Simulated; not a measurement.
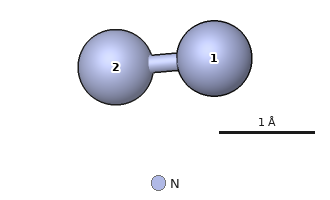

Figure 1. The starting structure (ball-and-stick view, seen at a tilt; atoms are numbered from 1 in the order of the input). Bond lengths as drawn: N–N 1.09 Å.

## Run report: N2, geometry relaxation

System: N2.
Method: RKS PBE0-D4/def2-TZVP.

Figures and captions count atoms from 1; the log counts them from 0 in places.

Input file:
```yaml
crystal:
  periodic: [false, false, false]
  atoms:
    - {symbol: N, position_ang: [-0.084008, 0.317571, -2.793379]}
    - {symbol: N, position_ang: [-0.052375, 0.195785, -1.711944]}
basis:
  gaussian: {orbitals: def2-TZVP}
hamiltonian: {xc: pbe0, dispersion: d4}
relax: {f_tol: 0.005, max_steps: 200}
```

Hardware: 4 threads of Arm Neoverse V1, 23 GiB of memory available, shared host.

Launch command:
```bash
dft run in.yaml --threads 4 --pin off --events-out ev --progress --plain --max-ram 9574MiB
```

The program's output:
```
Functional definition: PBE0
  name "PBE0"
  cite "Adamo & Barone, J. Chem. Phys. 110, 6158 (1999) doi:10.1063/1.478522"
  cite "Perdew, Burke & Ernzerhof, Phys. Rev. Lett. 77, 3865 (1996) doi:10.1103/PhysRevLett.77.3865"
  parent pbe
  parameter a = 0.25
  parameter kappa = 0.804
  parameter beta = 0.06672455060314922
  exchange = (1 - a)*pbe_x(kappa = kappa, mu = beta*pi^2/3) + a*exact_x
  correlation = pbe_c(beta = beta)
310 factors; their error is unknown
mean field evaluation 1: about -2977.2067 eV, gradient 2.3e1 eV
mean field evaluation 2: about -2977.7419 eV, gradient 1.5e1 eV
mean field evaluation 4: about -2978.1694 eV, gradient 6.8e-2 eV
mean field evaluation 8: about -2978.1854 eV, gradient 3.4e-3 eV
mean field -2978.18536207 eV, -109.4462933697 hartree, gradient 3.9e-6 eV, S^2 0.000000; 0 other end points of the search recorded, 0 dependent functions left out
the calculation of the forces begins
reference -2978.18537779 eV, -109.4462939473 hartree; 7, 7 occupied and 55, 55 virtual orbitals, 310 factors
relax step   1: F+E_penalty+E_count = -2978.19335134 eV  Δ(F+E_penalty+E_count) = +0.000e0 eV  max|allowed force component| = 1.185e-1 eV/Å  Δτ_max = 0.0000 Å  (22 SCF iters, accepted)
these checks for a lower state are left out or cut short: starts, cluster_reference, orbital_swaps, neighbouring_geometries, increment
310 factors; their error is unknown
mean field evaluation 16: about -2978.1853 eV, gradient 2.5e-1 eV
mean field -2978.18540517 eV, -109.4462949536 hartree, gradient 4.7e-6 eV, S^2 0.000000; 0 other end points of the search recorded, 0 dependent functions left out
the calculation of the forces begins
reference -2978.18542089 eV, -109.4462955313 hartree; 7, 7 occupied and 55, 55 virtual orbitals, 310 factors
relax step   2: F+E_penalty+E_count = -2978.19339442 eV  Δ(F+E_penalty+E_count) = -4.308e-5 eV  max|allowed force component| = 2.209e-2 eV/Å  Δτ_max = 0.0004 Å  (28 SCF iters, accepted)
these checks for a lower state are left out or cut short: starts, cluster_reference, orbital_swaps, neighbouring_geometries, increment
310 factors; their error is unknown
mean field -2978.18540673 eV, -109.4462950107 hartree, gradient 4.7e-6 eV, S^2 0.000000; 0 other end points of the search recorded, 0 dependent functions left out
the calculation of the forces begins
reference -2978.18542245 eV, -109.4462955884 hartree; 7, 7 occupied and 55, 55 virtual orbitals, 310 factors
relax step   3: F+E_penalty+E_count = -2978.19339598 eV  Δ(F+E_penalty+E_count) = -1.557e-6 eV  max|allowed force component| = 3.734e-5 eV/Å  Δτ_max = 0.0001 Å  (28 SCF iters, accepted)
310 factors; their error is unknown
mean field evaluation 32: about -2978.1853 eV, gradient 2.5e-1 eV
```

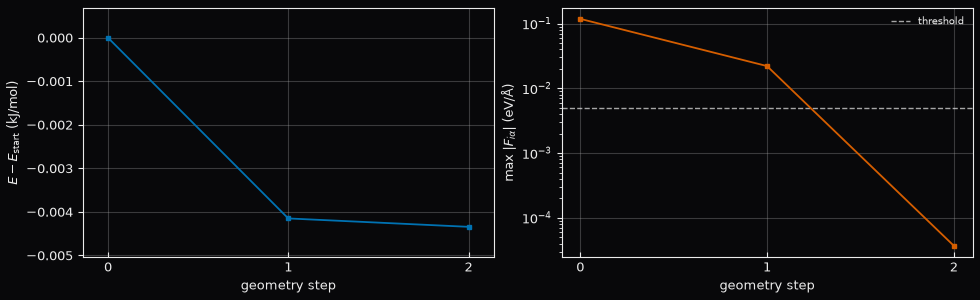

Figure 2. Progress of the relaxation, step by step (the first geometry is step 0 here and step 1 in the log). No atom moves by more than 0.005 Å after the best rigid fit. The energy falls by next to nothing (0.0 kJ/mol) in 2 geometry steps. The largest force component goes from 0.12 to under 0.0001 eV/Å.

```
mean field -2978.18540673 eV, -109.4462950107 hartree, gradient 4.7e-6 eV, S^2 0.000000; 1 other end points of the search recorded, 0 dependent functions left out
the calculation of the forces begins
reference -2978.18542245 eV, -109.4462955884 hartree; 7, 7 occupied and 55, 55 virtual orbitals, 310 factors
Total energy: -2978.19341170 eV, -109.4465891880 hartree
Atom 0 at    -0.084019     0.317613    -2.793751 Å, force     0.000001    -0.000004     0.000037 eV/Å
Atom 1 at    -0.052364     0.195743    -1.711572 Å, force    -0.000001     0.000004    -0.000037 eV/Å
Dipole moment:     0.000000    -0.000000     0.000000 e Å
```

Trajectory as extended XYZ (Å, eV, eV/Å), 3 frames, from step=1 to step=3:
```
2
Properties=species:S:1:pos:R:3:forces:R:3 step=1 energy=-2978.19335
N    -0.0840    0.3176   -2.7934   -0.0035   0.0133  -0.1185
N    -0.0524    0.1958   -1.7119    0.0035  -0.0133   0.1185
2
Properties=species:S:1:pos:R:3:forces:R:3 step=2 energy=-2978.19339
N    -0.0840    0.3176   -2.7938    0.0006  -0.0025   0.0221
N    -0.0524    0.1957   -1.7115   -0.0006   0.0025  -0.0221
2
Properties=species:S:1:pos:R:3:forces:R:3 step=3 energy=-2978.19340
N    -0.0840    0.3176   -2.7938    0.0000   0.0000   0.0000
N    -0.0524    0.1957   -1.7116    0.0000   0.0000   0.0000
```

Results in brief:

```csv
quantity,value
outcome,converged
total energy,−2978.1934 eV
mean-field energy,−2978.1854 eV
dispersion energy,−0.0080 eV
SCF solution under orbital rotations,stable
largest force (length of the vector) at the end,under 0.001 eV/Å
dipole moment,0.00 D
wall time,0.7 s (CPU time 2 s)
peak memory,0.45 GiB
```
